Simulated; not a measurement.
# Bands of MoSe₂ along high-symmetry lines, by element

Two layers of MoSe₂, a = 3.288 Å in the plane. A PBE calculation by the program (a plane-wave cutoff of 1800 eV and 12 × 12 × 1 k-points). The size of the dots shows how much of each state lies on each element, as shares of the weight projected on atoms.

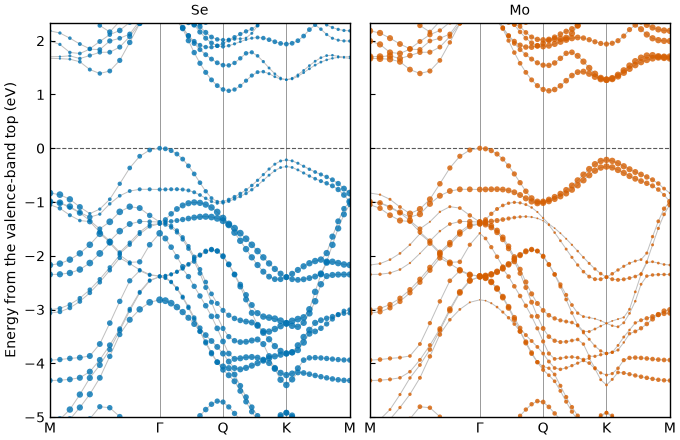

At the valence-band top, at Γ, 54 % of the weight lies on Mo and 46 % on Se. At the conduction-band bottom, between Q and K (about 9 % of the way from Q), 60 % of the weight lies on Mo and 40 % on Se. On the lines shown, the highest filled state is at Γ, the lowest empty one between Q and K (about 9 % of the way from Q). That makes an indirect gap of 1.07 eV. Vertical transitions start at 1.49 eV, at K. PBE as a rule gives too small a gap, so the measured one is probably larger. The run leaves out spin–orbit coupling, which splits some of these bands by up to a few tenths of an eV.

The run (SCF and bands, PBE+D3(BJ), MoSe2, 6 atoms, k-mesh 12×12×1, cutoff 1800 eV) took 1.7 min on 4 threads of Intel Xeon at 2.50GHz (Skylake/Cascade Lake), shared host.
